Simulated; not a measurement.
# Geometry relaxation, with input and output: H2

The run: geometry relaxation of H2. Method and program: RKS PBE0-D4/def2-TZVP.

Figures and captions count atoms from 1; the log counts them from 0 in places.

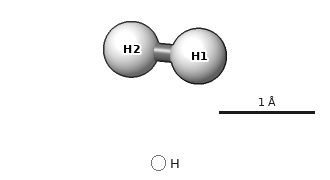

*The structure as given in the input (ball-and-stick view, seen at a tilt; atoms are numbered from 1 in the order of the input).*

Bond lengths as drawn: H–H 0.75 Å.

Input file
```yaml
crystal:
  periodic: [false, false, false]
  atoms:
    - {symbol: H, position_ang: [1.238097, -1.127742, -1.677842]}
    - {symbol: H, position_ang: [1.868658, -0.880896, -1.357153]}
basis:
  gaussian: {orbitals: def2-TZVP}
hamiltonian: {xc: pbe0, dispersion: d4}
relax: {f_tol: 0.005, max_steps: 200}
```

Machine: 4 threads of AMD EPYC, 180 GiB of memory available, shared host.

Command:
```bash
dft run in.yaml --threads 4 --pin off --events-out ev --progress --plain --max-ram 9574MiB
```

What the program printed
```
Functional definition: PBE0
  name "PBE0"
  cite "Adamo & Barone, J. Chem. Phys. 110, 6158 (1999) doi:10.1063/1.478522"
  cite "Perdew, Burke & Ernzerhof, Phys. Rev. Lett. 77, 3865 (1996) doi:10.1103/PhysRevLett.77.3865"
  parent pbe
  parameter a = 0.25
  parameter kappa = 0.804
  parameter beta = 0.06672455060314922
  exchange = (1 - a)*pbe_x(kappa = kappa, mu = beta*pi^2/3) + a*exact_x
  correlation = pbe_c(beta = beta)
88 factors; their error is unknown
mean field evaluation 1: about -31.7050 eV, gradient 5.0e0 eV
mean field evaluation 2: about -31.7886 eV, gradient 7.3e-1 eV
mean field evaluation 4: about -31.7885 eV, gradient 5.9e-2 eV
mean field evaluation 8: about -31.7885 eV, gradient 1.7e-5 eV
mean field -31.78847511 eV, -1.1682049132 hartree, gradient 1.7e-5 eV, S^2 0.000000; 0 other end points of the search recorded, 0 dependent functions left out
the calculation of the forces begins
reference -31.78849099 eV, -1.1682054969 hartree; 1, 1 occupied and 11, 11 virtual orbitals, 88 factors
relax step   1: F+E_penalty+E_count = -31.79008275 eV  Δ(F+E_penalty+E_count) = +0.000e0 eV  max|allowed force component| = 9.441e-2 eV/Å  Δτ_max = 0.0000 Å  (15 SCF iters, accepted)
these checks for a lower state are left out or cut short: starts, cluster_reference, orbital_swaps, neighbouring_geometries, increment
88 factors; their error is unknown
mean field evaluation 16: about -31.7887 eV, gradient 8.2e-6 eV
mean field -31.78865267 eV, -1.1682114384 hartree, gradient 8.2e-6 eV, S^2 0.000000; 0 other end points of the search recorded, 0 dependent functions left out
the calculation of the forces begins
reference -31.78866853 eV, -1.1682120214 hartree; 1, 1 occupied and 11, 11 virtual orbitals, 88 factors
relax step   2: F+E_penalty+E_count = -31.79025923 eV  Δ(F+E_penalty+E_count) = -1.765e-4 eV  max|allowed force component| = 1.900e-3 eV/Å  Δτ_max = 0.0015 Å  (18 SCF iters, accepted)
88 factors; their error is unknown
mean field -31.78865267 eV, -1.1682114384 hartree, gradient 8.1e-6 eV, S^2 0.000000; 1 other end points of the search recorded, 0 dependent functions left out
the calculation of the forces begins
reference -31.78866853 eV, -1.1682120214 hartree; 1, 1 occupied and 11, 11 virtual orbitals, 88 factors
Total energy: -31.79027509 eV, -1.1682710614 hartree
Atom 0 at     1.239391    -1.127236    -1.677184 Å, force     0.001900     0.000744     0.000966 eV/Å
Atom 1 at     1.867364    -0.881402    -1.357811 Å, force    -0.001900    -0.000744    -0.000966 eV/Å
Dipole moment:     0.000000     0.000000     0.000000 e Å
```

Trajectory as extended XYZ (Å, eV, eV/Å), 2 frames, from step=1 to step=2
```
2
Properties=species:S:1:pos:R:3:forces:R:3 step=1 energy=-31.79008
H     1.2381   -1.1277   -1.6778    0.0944   0.0370   0.0480
H     1.8687   -0.8809   -1.3572   -0.0944  -0.0370  -0.0480
2
Properties=species:S:1:pos:R:3:forces:R:3 step=2 energy=-31.79026
H     1.2394   -1.1272   -1.6772    0.0019   0.0007   0.0010
H     1.8674   -0.8814   -1.3578   -0.0019  -0.0007  -0.0010
```

Summary

- outcome: converged
- total energy: −31.7903 eV
- mean-field energy: −31.7887 eV
- dispersion energy: −0.0016 eV
- SCF solution under orbital rotations: stable
- largest force (length of the vector) at the end: 0.002 eV/Å
- dipole moment: 0.00 D
- peak memory: 0.58 GiB

The PBE0-D4/def2-TZVP relaxation behind this (2 atoms in its input) needed 0.46 s on 4 threads of AMD EPYC. The machine was shared, and the program was a development build.
